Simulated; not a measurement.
**Simulated XPS, UPS and emission spectra of CdH9C3NCl3**

Aim: the valence spectrum of CdH9C3NCl3 from He I to hard X-rays, and which orbitals make each feature. Spin–orbit coupling is left out of the bands unless a step names it.

Main program and level: unnamed code; DFT, PBEsol, plane-wave PAW, default files, scalar-relativistic, in the first sound run; inputs show where later runs differ.

### 1. The structure

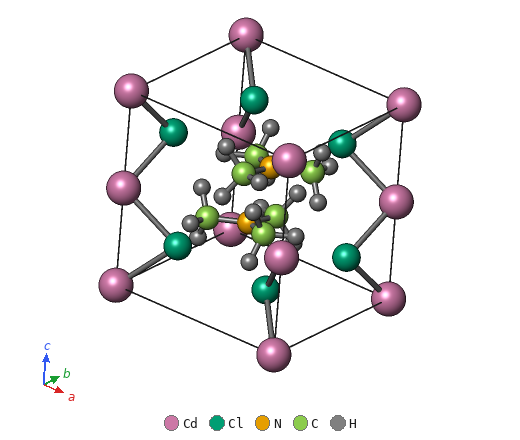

Start, viewed slightly off an axis; cadmium pink, chlorine teal, nitrogen orange, carbon green, hydrogen grey. Bonds to atoms that aren't drawn are left out. Some periodic images of atoms are drawn too.

### 2. The base run

The base run gives the projected DOS, from which the spectra are built. The DOS is taken on a denser mesh than the density.

File input.yaml:

```yaml
crystal:
  lattice:
    - [9.2971199558, 0.0, 0.0]
    - [-4.6485599779, 8.0515420638, 0.0]
    - [0.0, 0.0, 6.826669]
  atoms:
    - { symbol: Cd, position: [0.0, 0.0, 0.5] }
    - { symbol: Cd, position: [0.0, 0.0, 0.0] }
    - { symbol: Cl, position: [0.256587, 0.151859, 0.25] }
    - { symbol: Cl, position: [0.848141, 0.104728, 0.25] }
    - { symbol: Cl, position: [0.895272, 0.743413, 0.25] }
    - { symbol: Cl, position: [0.743413, 0.848141, 0.75] }
    - { symbol: Cl, position: [0.151859, 0.895272, 0.75] }
    - { symbol: Cl, position: [0.104728, 0.256587, 0.75] }
    - { symbol: "N", position: [0.3333333333, 0.6666666667, 0.25] }
    - { symbol: "N", position: [0.6666666667, 0.3333333333, 0.75] }
    - { symbol: C, position: [0.459117, 0.620073, 0.25] }
    - { symbol: C, position: [0.379927, 0.839044, 0.25] }
    - { symbol: C, position: [0.160956, 0.540883, 0.25] }
    - { symbol: C, position: [0.540883, 0.379927, 0.75] }
    - { symbol: C, position: [0.620073, 0.160956, 0.75] }
    - { symbol: C, position: [0.839044, 0.459117, 0.75] }
    - { symbol: H, position: [0.559899, 0.459484, 0.621727] }
    - { symbol: H, position: [0.540516, 0.100415, 0.621727] }
    - { symbol: H, position: [0.899585, 0.440101, 0.621727] }
    - { symbol: H, position: [0.440101, 0.540516, 0.121727] }
    - { symbol: H, position: [0.459484, 0.899585, 0.121727] }
    - { symbol: H, position: [0.100415, 0.559899, 0.121727] }
    - { symbol: H, position: [0.440101, 0.540516, 0.378273] }
    - { symbol: H, position: [0.459484, 0.899585, 0.378273] }
    - { symbol: H, position: [0.100415, 0.559899, 0.378273] }
    - { symbol: H, position: [0.559899, 0.459484, 0.878273] }
    - { symbol: H, position: [0.540516, 0.100415, 0.878273] }
    - { symbol: H, position: [0.899585, 0.440101, 0.878273] }
    - { symbol: H, position: [0.583693, 0.729312, 0.25] }
    - { symbol: H, position: [0.270688, 0.854381, 0.25] }
    - { symbol: H, position: [0.145619, 0.416307, 0.25] }
    - { symbol: H, position: [0.416307, 0.270688, 0.75] }
    - { symbol: H, position: [0.729312, 0.145619, 0.75] }
    - { symbol: H, position: [0.854381, 0.583693, 0.75] }
kpoints:
  mp_grid: { grid: [3, 3, 4] }
  band_path:
    path:
      - [[0.0, 0.0, 0.0], [0.5, 0.0, 0.0], [0.333333, 0.333333, 0.0], [0.0, 0.0, 0.0], [0.0, 0.0, 0.5], [0.5, 0.0, 0.5], [0.333333, 0.333333, 0.5], [0.0, 0.0, 0.5]]
      - [[0.5, 0.0, 0.5], [0.5, 0.0, 0.0]]
      - [[0.333333, 0.333333, 0.5], [0.333333, 0.333333, 0.0]]
    npoints: 6
scf:
  occupations: { method: fermi_dirac, width: 0.05 }
  n_extra_bands: 40
hamiltonian:
  xc: pbesol
  pseudopotentials: { kind: paw }
output:
  forces: true
  stress: true
  dos:
    projected:
      site_lists:
        Cd1: [0, 1]
        Cl3: [2, 3, 4, 5, 6, 7]
        N9: [8, 9]
        C11: [10, 11, 12, 13, 14, 15]
        H17: [16, 17, 18, 19, 20, 21, 22, 23, 24, 25, 26, 27]
        H29: [28, 29, 30, 31, 32, 33]
    de: 0.05
    e_range: [-30, 12]
    nscf_kmesh: { grid: [6, 6, 8] }
  fatbands: true
```

The run is started by

```bash
> dft run input.yaml --threads 4 --pin off --max-ram 8192MiB --backend cpu --events-out ev --progress --plain --runs-dir out
```

Numbers of over 12 decimals in the logs are rounded to 6 here.

Log:

```text
scf.n_extra_bands = 40 over 67 filled bands (N_el = 134.0): the run solves 107 bands
Engine: dft, x86_64-unknown-linux-gnu
Pseudopotentials: kind: paw
Pseudopotential: Cd, paw, valence charge 20, recommended cutoff 420 eV (normal), Cd.paw
Pseudopotential: Cl, paw, valence charge 7, recommended cutoff 420 eV (normal), Cl.paw
Pseudopotential: N, paw, valence charge 5, recommended cutoff 420 eV (normal), N.paw
Pseudopotential: C, paw, valence charge 4, recommended cutoff 420 eV (normal), C.paw
Pseudopotential: H, paw, valence charge 1, recommended cutoff 420 eV (normal), H.paw
Functional definition: PBEsol
  exchange = pbesol_x
  correlation = pbesol_c
Crystal: 34 atoms, lattice volume = 511.018 Å³
Basis set: ecut = 420 eV, 10007 PW (Γ), exchange–correlation on 128×128×96 points (8 copies of the dense FFT grid, shifted against one another)
Bands: 107, of which v1, the nominal top of the filled ones, is band 67 counted from 1 (66 counted from 0)
Symmetry: 12 space group operations
Space group: P63/m (ITA 176), of the structure as read, at distance tolerance 8.0e-5 Å
k-points: 9 of 36
Non-local potential: Cd, projectors of the file, l = 0: 3, l = 1: 2, l = 2: 2, l = 3: 1
Non-local potential: Cl, projectors of the file, l = 0: 2, l = 1: 2, l = 2: 2
Non-local potential: N, projectors of the file, l = 0: 2, l = 1: 2, l = 2: 1
Non-local potential: C, projectors of the file, l = 0: 2, l = 1: 2, l = 2: 1
Non-local potential: H, projectors of the file, l = 0: 2, l = 1: 1
PAW form: soft (Blöchl's): semilocal exchange-correlation on the pseudo side does not see the compensation charge
PAW frozen core: Cd, regenerated for the run's functional, and the local potential with it (the file was generated under x = pbe(κ = 0.804, μ = 0.219515), c = pbe(β = 0.066725))
PAW frozen core: Cl, regenerated for the run's functional, and the local potential with it (the file was generated under x = pbe(κ = 0.804, μ = 0.219515), c = pbe(β = 0.066725))
PAW frozen core: N, regenerated for the run's functional, and the local potential with it (the file was generated under x = pbe(κ = 0.804, μ = 0.219515), c = pbe(β = 0.066725))
PAW frozen core: C, regenerated for the run's functional, and the local potential with it (the file was generated under x = pbe(κ = 0.804, μ = 0.219515), c = pbe(β = 0.066725))
PAW one-centre angular grid: Cd, 590 points (default); XC on 64 Gauss nodes
PAW one-centre angular grid: Cl, 110 points (default); XC on 64 Gauss nodes
PAW one-centre angular grid: N, 110 points (default); XC on 64 Gauss nodes
PAW one-centre angular grid: C, 110 points (default); XC on 64 Gauss nodes
PAW one-centre angular grid: H, 110 points (default); XC on 64 Gauss nodes
Initial density: superposition of atomic densities (neutral atoms: chi_scale 0, normalization atom), corrected by the library's trained network
Initial wavefunctions: pseudopotential atomic-orbital guess
Functional: x = pbesol(κ = 0.804, μ = 0.123457), c = pbesol(β = 0.046)
SCF iter   1: F=—  HF=-25262.340074 eV  |F-HF|=—  |Δ(HF+E_count)|=         —  Δρ=1.40e-2  dr2=1.34e0  ethr=1.77e-3  ⟨swp⟩=5.8  Hψ=4239  notcnv=0  defer=185
preconditioner: auto → LDOS  [metal: Δε(μ)=0.006 eV  Ē_g=14.182 eV  σ=0.050 eV  W_gap=0.03  n_scr=82 (ndim 8)  ℏωp=17.8 eV  f_vac=0.228  D(μ)=10.76/eV (n_scr^D=58)  β→1.0]
SCF iter   2: F=—  HF=-25262.012169 eV  |F-HF|=—  |Δ(HF+E_count)|=   3.28e-1  Δρ=1.08e-2  dr2=6.71e-1  ethr=9.97e-4  ⟨swp⟩=2.0  Hψ=1160  notcnv=0  defer=307
SCF iter   3: F=—  HF=-25262.059717 eV  |F-HF|=—  |Δ(HF+E_count)|=   4.75e-2  Δρ=1.00e-2  dr2=6.91e-1  ethr=5.01e-4  ⟨swp⟩=3.0  Hψ=1138  notcnv=0  defer=307
SCF iter   4: F=—  HF=-25261.980037 eV  |F-HF|=—  |Δ(HF+E_count)|=   7.97e-2  Δρ=5.91e-3  dr2=2.58e-1  ethr=5.01e-4  ⟨swp⟩=2.3  Hψ=1053  notcnv=0  defer=307
SCF iter   5: F=—  HF=-25262.020968 eV  |F-HF|=—  |Δ(HF+E_count)|=   4.09e-2  Δρ=7.61e-3  dr2=3.34e-1  ethr=1.92e-4  ⟨swp⟩=2.0  Hψ=1052  notcnv=0  defer=307
SCF iter   6: F=—  HF=-25262.010053 eV  |F-HF|=—  |Δ(HF+E_count)|=   1.09e-2  Δρ=4.91e-3  dr2=2.07e-1  ethr=1.92e-4  ⟨swp⟩=2.4  Hψ=1150  notcnv=0  defer=307
SCF iter   7: F=—  HF=-25261.975868 eV  |F-HF|=—  |Δ(HF+E_count)|=   3.42e-2  Δρ=2.08e-3  dr2=3.62e-2  ethr=1.55e-4  ⟨swp⟩=2.0  Hψ=723  notcnv=0  defer=307
SCF iter   8: F=—  HF=-25261.977133 eV  |F-HF|=—  |Δ(HF+E_count)|=   1.26e-3  Δρ=2.45e-3  dr2=6.55e-2  ethr=2.70e-5  ⟨swp⟩=2.0  Hψ=1153  notcnv=0  defer=307
SCF iter   9: F=—  HF=-25261.973119 eV  |F-HF|=—  |Δ(HF+E_count)|=   4.01e-3  Δρ=5.46e-4  dr2=2.92e-3  ethr=2.70e-5  ⟨swp⟩=1.0  Hψ=860  notcnv=0  defer=307
SCF iter  10: F=—  HF=-25261.972975 eV  |F-HF|=—  |Δ(HF+E_count)|=   1.44e-4  Δρ=3.15e-4  dr2=9.94e-4  ethr=2.18e-6  ⟨swp⟩=1.2  Hψ=664  notcnv=0  defer=307
SCF iter  11: F=—  HF=-25261.972890 eV  |F-HF|=—  |Δ(HF+E_count)|=   8.53e-5  Δρ=6.66e-5  dr2=4.39e-5  ethr=7.42e-7  ⟨swp⟩=1.0  Hψ=656  notcnv=0  defer=307
SCF iter  12: F=—  HF=-25261.973272 eV  |F-HF|=—  |Δ(HF+E_count)|=   3.82e-4  Δρ=3.45e-5  dr2=1.16e-5  ethr=3.28e-8  ⟨swp⟩=2.0  Hψ=788  notcnv=0  defer=307
SCF iter  13: F=—  HF=-25261.973271 eV  |F-HF|=—  |Δ(HF+E_count)|=   1.05e-6  Δρ=7.09e-6  dr2=2.69e-7  ethr=8.64e-9  ⟨swp⟩=1.3  Hψ=664  notcnv=0  defer=307
SCF iter  14: F=—  HF=-25261.973271 eV  |F-HF|=—  |Δ(HF+E_count)|=   1.29e-8  Δρ=3.62e-6  dr2=1.22e-7  ethr=7.46e-11  ⟨swp⟩=14.3  Hψ=5835  notcnv=0
SCF iter  15: F=-25261.973271 eV  HF=-25261.973271 eV  |F-HF|=5.08e-9  |Δ(HF+E_count)|=   8.08e-9  Δρ=7.91e-7  dr2=6.37e-9  ethr=7.46e-11  ⟨swp⟩=3.0  Hψ=2114  notcnv=0
SCF 1 converged in 15 iterations: F = -25261.973271 eV  dr2 = 6.37e-9
  greatest PAW one-centre occupation: 1.000 electrons in one spin orbital (limit 2), on the Cd atom at site 1 (counted from 0), in its partial waves of l = 0
NSCF: frozen V_eff on 57 k-points
NSCF: frozen V_eff on 40 k-points
SCF converged after 15 iterations
Free energy (F): -25261.973271 eV
Harris-Foulkes:  -25261.973271 eV  (|F-HF|=5.08e-9)
Internal energy: -25261.866002 eV  (E = F + TS)
E sigma→0 (E₀):  -25261.919636 eV
Entropy (-TS):   -0.107269 eV (-3.155 meV/atom)
Fermi energy:    -0.119032 eV
--- Per-component energies (eV) ---
  E_band       = -1847.160944
  E_kinetic    = 3015.858520
  E_local      = -17371.852864  (includes V_loc(G=0)·N_el)
  E_nonlocal   = 535.525648
  E_hartree    = 7500.921994
  E_xc         = -1538.004816
  E_vxc        = -1867.039487  (∫ρ·V_xc dr)
  E_paw        = -12709.910121  (= ΣΔE_a)
  E_vpaw       = -1161.479041  (= ΣTr[D̂ρ^β])
  E_aug_tail   = -0.022873  (compensation charges beyond the density's cutoff)
  E_ewald      = -4695.718802
  E_core_change = 1.337313  (= ΣΔE_core)
  E_smearing   = -0.107269  (= −TS)
  E_closure    = -0.000000  (closes the sum)
  Σ components = -25261.973271   (vs F -25261.973271, Δ=0.00e0)
--- Forces (eV/Å), atoms counted from 1 ---
  atom   1  Cd     0.00000000     0.00000000     0.00000000
  atom   2  Cd    -0.00000000     0.00000000     0.00000000
  atom   3  Cl    -0.29750378    -0.15826130     0.00000000
  atom   4  Cl     0.28581020    -0.17851518    -0.00000000
  atom   5  Cl     0.01169358     0.33677648     0.00000000
  atom   6  Cl     0.29750378     0.15826130    -0.00000000
  atom   7  Cl    -0.28581020     0.17851518     0.00000000
  atom   8  Cl    -0.01169358    -0.33677648    -0.00000000
  atom   9  N     -0.00000000    -0.00000000     0.00000000
  atom  10  N      0.00000000     0.00000000    -0.00000000
  atom  11  C     -0.78961399     0.31426759    -0.00000000
  atom  12  C      0.12264328    -0.84095957     0.00000000
  atom  13  C      0.66697071     0.52669199    -0.00000000
  atom  14  C      0.78961399    -0.31426759     0.00000000
  atom  15  C     -0.12264328     0.84095957    -0.00000000
  atom  16  C     -0.66697071    -0.52669199     0.00000000
  atom  17  H     -0.10724368     0.17144251    -0.17938113
  atom  18  H     -0.09485173    -0.17859701    -0.17938113
  atom  19  H      0.20209541     0.00715450    -0.17938113
  atom  20  H      0.10724368    -0.17144251    -0.17938113
  atom  21  H      0.09485173     0.17859701    -0.17938113
  atom  22  H     -0.20209541    -0.00715450    -0.17938113
  atom  23  H      0.10724368    -0.17144251     0.17938113
  atom  24  H      0.09485173     0.17859701     0.17938113
  atom  25  H     -0.20209541    -0.00715450     0.17938113
  atom  26  H     -0.10724368     0.17144251     0.17938113
  atom  27  H     -0.09485173    -0.17859701     0.17938113
  atom  28  H      0.20209541     0.00715450     0.17938113
  atom  29  H      0.10383620     0.10651450    -0.00000000
  atom  30  H     -0.14416236     0.03666754     0.00000000
  atom  31  H      0.04032616    -0.14318204     0.00000000
  atom  32  H     -0.10383620    -0.10651450     0.00000000
  atom  33  H      0.14416236    -0.03666754     0.00000000
  atom  34  H     -0.04032616     0.14318204    -0.00000000
  max |Σ_I F_I| component: 3.68e-16 eV/Å
--- Stress (GPa, compression-positive) ---
       -1.549233      -0.000000      -0.000000
        0.000000      -1.549233      -0.000000
       -0.000000      -0.000000      -0.884030
  P = ⅓ Tr σ = -1.3275 GPa (-13.275 kbar)
--- Band table (eV; the first three rows and the last of 9) ---
  k-point 0: bands = [... 63 lower, -0.3566, -0.3356, -0.2843, -0.2843, 0.1520, 3.7222, 4.4895, 5.3466, ... 36 higher]
  k-point 1: bands = [... 63 lower, -0.3812, -0.3625, -0.3442, -0.3442, 0.0548, 4.0303, 4.3969, 5.7856, ... 36 higher]
  k-point 2: bands = [... 63 lower, -0.4555, -0.4555, -0.4555, -0.1505, -0.1505, 4.3607, 4.3607, 6.0372, ... 36 higher]
  k-point 8: bands = [... 63 lower, -0.5164, -0.4531, -0.4531, -0.1143, -0.1143, 4.4814, 4.4814, 6.2110, ... 36 higher]
```

Run time: 72 s. Hardware: 4 threads of AMD EPYC 7B13 (Zen 3), shared host; peak memory 2.3 GiB.

Numbers from this step:

```yaml
free_energy: -25261.9733 eV
energy_at_zero_smearing: -25261.9196 eV
smearing_term_ts: 0.1073 eV
fermi_energy: -0.1190 eV
symmetry_operations: 12
pressure: -1.327 GPa
zero_of_energy: Fermi level
share_of_occupied_states_in_no_projected_shell: 0.0095 of the occupied states in the window
dos_at_the_fermi_level: 14.22 states/eV/cell
```

Electronic bands along the path, in eV, zero at the Fermi level; # counts the bands kept:

```
    point    #44    #45    #46    #47    #48   #49   #50   #51
        Γ  -0.24  -0.22  -0.17  -0.17   0.27  3.84  4.61  5.47
        M  -0.23  -0.22  -0.17  -0.11   0.09  4.21  4.57  5.35
        K  -0.23  -0.20  -0.20  -0.01  -0.01  4.26  4.57  5.50
        Γ  -0.24  -0.22  -0.17  -0.17   0.27  3.84  4.61  5.47
        A  -0.34  -0.34  -0.34  -0.03  -0.03  4.48  4.48  6.16
        L  -0.40  -0.33  -0.33   0.00   0.00  4.59  4.59  6.33
        H  -0.40  -0.33  -0.33   0.01   0.01  4.60  4.60  6.33
        A  -0.34  -0.34  -0.34  -0.03  -0.03  4.48  4.48  6.16
jump to L  -0.40  -0.33  -0.33   0.00   0.00  4.59  4.59  6.33
        M  -0.23  -0.22  -0.17  -0.11   0.09  4.21  4.57  5.35
jump to H  -0.40  -0.33  -0.33   0.01   0.01  4.60  4.60  6.33
        K  -0.23  -0.20  -0.20  -0.01  -0.01  4.26  4.57  5.50
```

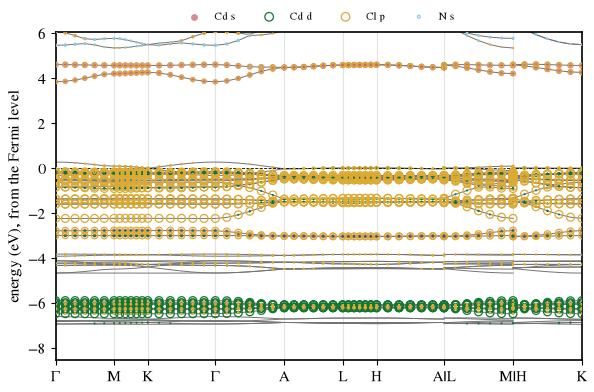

Electronic bands along the path; dots are coloured as in the legend, and their area grows with the weight.

The DOS has structure finer than the step of the table below, so its rows give means over 2 eV, whole bins alone (the curve runs from -20.5 to 10.7 eV). Peaks (eV: height): total -12.9: 63.0, -12.7: 80.0, -6.1: 67.3, -0.3: 67.6; Cl 3p -1.6: 38.3, -1.4: 25.1, -0.5: 40.1, -0.3: 60.6; Cd 4d -6.3: 57.2, -6.1: 65.5; C 2p -19.0: 7.24, -6.9: 26.0, -4.2: 27.3, -3.9: 23.4; H 1s -12.9: 12.9, -6.9: 11.6, -4.2: 14.7, -3.9: 15.3.

* holds the states left over by the projection beside any projected weight of its own. DOS against E, zero at the Fermi level; means over each step; 7 of 11 lines; values in states/eV/cell:

```
E (eV)  total    Cl 3p    Cd 4d    C 2p    H 1s    Cl 3s     N 2p
   -18   1.25        0        0   0.226   0.104        0        0
   -16      0        0        0       0       0        0        0
   -14   1.04  0.00253   8.2e-4  0.0132   0.125    0.514    0.113
   -12   8.96   0.0116   0.0705  0.0878   0.862     5.23    0.931
   -10   2.00   9.9e-4   2.0e-4   0.469   0.724  0.00648   5.4e-4
    -8  0.216   2.8e-4   3.1e-4   0.104  0.0465   8.8e-5   0.0501
    -6   15.8    0.318     9.59    2.80    1.17   0.0776     1.49
    -4   10.8    0.610   0.0303    5.87    3.44   0.0461    0.425
    -2   6.54     5.87   0.0621  0.0469  0.0168   0.0410   0.0120
     0   12.7     10.3    0.241   0.251   0.551  0.00259     1.24
     2      0        0        0       0       0        0        0
     4   2.00    0.557   1.3e-4  0.0108  0.0448   0.0662  0.00151
     6   6.14   0.0744   5.2e-4   0.900    1.60  0.00790   0.0677
     8   14.9    0.149  0.00106    1.90    3.09  0.00526    0.186
```

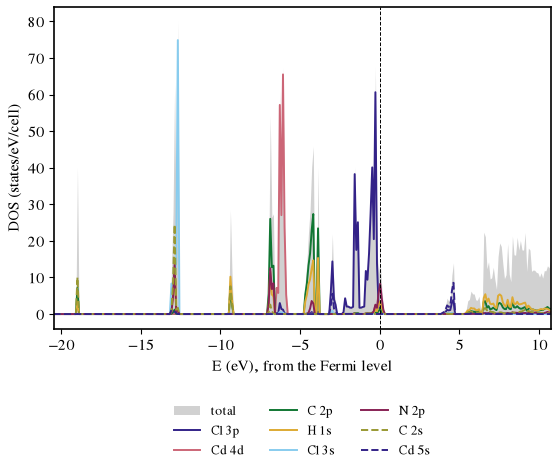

DOS against E.

This run's widths, added to any smearing of the DOS itself: Gaussian 0.6 eV, Lorentzian 0.05 eV plus 0.03 an eV of depth. The intensity by binding energy, zero at the Fermi level; values in % of the maximum within 13 eV:

```
binding energy (eV)  21.2 eV  150 eV  1486.7 eV  8047.8 eV
                  0     50.7    47.2       9.50       8.34
                  2     17.6    18.0       3.68       3.81
                  4     52.7    14.3       1.54       2.05
                  6     29.6    31.9       89.7       89.6
                  8     2.27    1.50       1.32       1.63
                 10     2.08    2.48      0.824       1.84
                 12        -    10.7       6.02       22.4
                 14        -    3.70       1.76       6.32
                 16        -   0.649      0.287      0.892
                 18        -    1.88      0.421      0.851
                 20        -    1.80      0.374      0.699
```

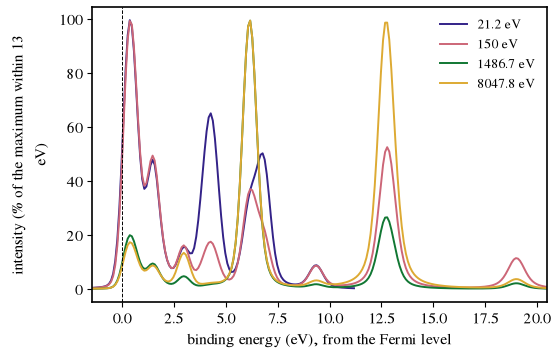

Intensity, plotted against binding energy.

Maxima picked by a test of local sharpness, so broad peaks and shoulders can be missing; peaks within 0.45 eV of a curve's cut are left out. Valence peaks, by row:

```
photon energy (eV)  binding energy (eV)  height (% of the maximum within 13 eV)  main shell  its share (%)
              21.2                 9.35                                   8.903        H 1s          44.87
              21.2                 6.75                                   50.51        C 2p          45.42
              21.2                 4.25                                   65.25        C 2p           64.9
              21.2                    3                                   15.73       Cl 3p          85.01
              21.2                  1.5                                   47.94       Cl 3p          97.47
              21.2                  0.4                                     100       Cl 3p          91.57
               150                   19                                   11.53        N 2s          67.92
               150                 12.8                                    52.6       Cl 3s          66.19
               150                 9.35                                   8.751        C 2s          49.16
               150                  6.2                                    37.2       Cd 4d          80.27
               150                 4.25                                   17.61        C 2p          67.14
               150                 2.95                                   16.23       Cl 3p          86.57
               150                  1.5                                    49.5       Cl 3p          98.52
               150                  0.4                                     100       Cl 3p          95.58
              1487                12.75                                   26.79       Cl 3s          89.41
              1487                 6.15                                     100       Cd 4d          98.92
              1487                    3                                   4.796       Cl 3p          52.05
              1487                  1.5                                   9.522       Cl 3p          91.58
              1487                  0.4                                   20.09       Cl 3p          85.09
              8048                12.75                                   99.55       Cl 3s          95.03
              8048                 6.15                                     100       Cd 4d          97.54
              8048                    3                                   13.45       Cd 5s          64.18
              8048                  1.5                                   8.792       Cl 3p          82.71
              8048                  0.4                                   17.47       Cl 3p          81.58
```

[end of part 1 of 4]

[Logs are printed without paths, hosts, clocks, repeated set-up lines and the standing remarks that a program may print on its own settings, such as how far it seeks lower states.]

[Hosts, paths, dates, database ids (printed as entryN), source tags and the programs' standing remarks are cut or masked in the printed files.]

[Maps of the electrostatic potential energy from the program leave out the sawtooth potential of an applied field or a dipole correction, so their vacuum need not be flat; work functions include it.]

[Peak lists hold at most the 14 tallest peaks of each spectrum; further lines can be left out.]
